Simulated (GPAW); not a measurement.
The N K edge of atom 5 in HfBrN (Pmmn), with 2 Hf at 2.12 Å and 2 Hf at 2.16 Å (4-fold, site symmetry mm2), was computed in 2 ways: full core hole (charged cell) and no core hole. Program and functional: GPAW, LDA, without spin-orbit coupling, Gaussian full width 0.9 eV up to 4 eV, rising linearly to 3.5 eV at 25 eV; cells of 6 and 12 atoms (the run without a hole in the smaller).

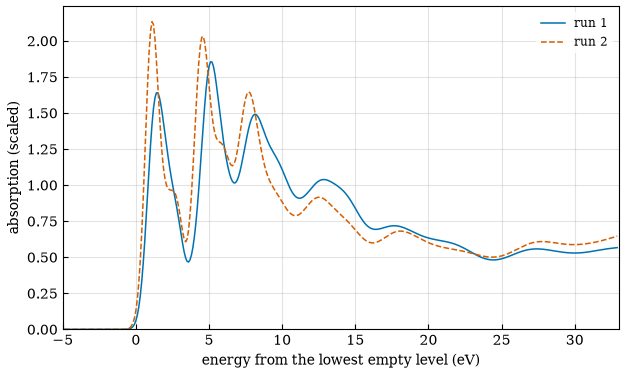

Each run is counted from its own lowest empty level or Fermi level and scaled to a mean of 1 over its first 20 eV.

**Question.** Which run is which?

Run 1: no core hole (area from −2 to 6 eV 6.5, main maxima 1.5 eV (1.64), 5.1 eV (1.85), 8.2 eV (1.49) and 12.8 eV (1.04)). Run 2: full core hole (charged cell) (area from −2 to 6 eV 7.6, main maxima 1.1 eV (2.13), 4.6 eV (2.03), 7.7 eV (1.65) and 12.5 eV (0.92)). With each curve scaled to its own mean, the area from −2 to 6 eV with the hole is 7.6 against 6.5, and the centre of weight from −1 to 20 eV moves by -0.7 eV: the hole pulls the absorber's empty states down.

Run times and hardware (GPAW, LDA, HfBrN, cutoff 500 eV), all on 4 MPI ranks of Intel Xeon 6975P-C (Granite Rapids), shared host:

| run | atoms | k-mesh | spectrum's k-mesh | empty bands | core hole | wall time |
| --- | --- | --- | --- | --- | --- | --- |
| SCF | 6 | 7×6×3 | – | – | – | 12 s |
| core-level spectrum | 6 | 7×6×3 | 6×5×3 | 88 | – | 26 s |
| core-level spectrum | 12 | 3×3×3 | 4×4×4 | 173 | FCH | 2.4 min |

[Hosts, paths, dates, database ids (printed as entryN), source tags and the programs' standing remarks are cut or masked in the printed files.]

[Lists of maxima count a maximum above −3 eV only where it reaches 4 % of the highest in the window and stands out from its surroundings by 2 % of it (1.5 % where it reaches 55 %); shoulders and weaker maxima are passed over, and of the rest the first, up to two pre-edge ones and the few strongest are named.]
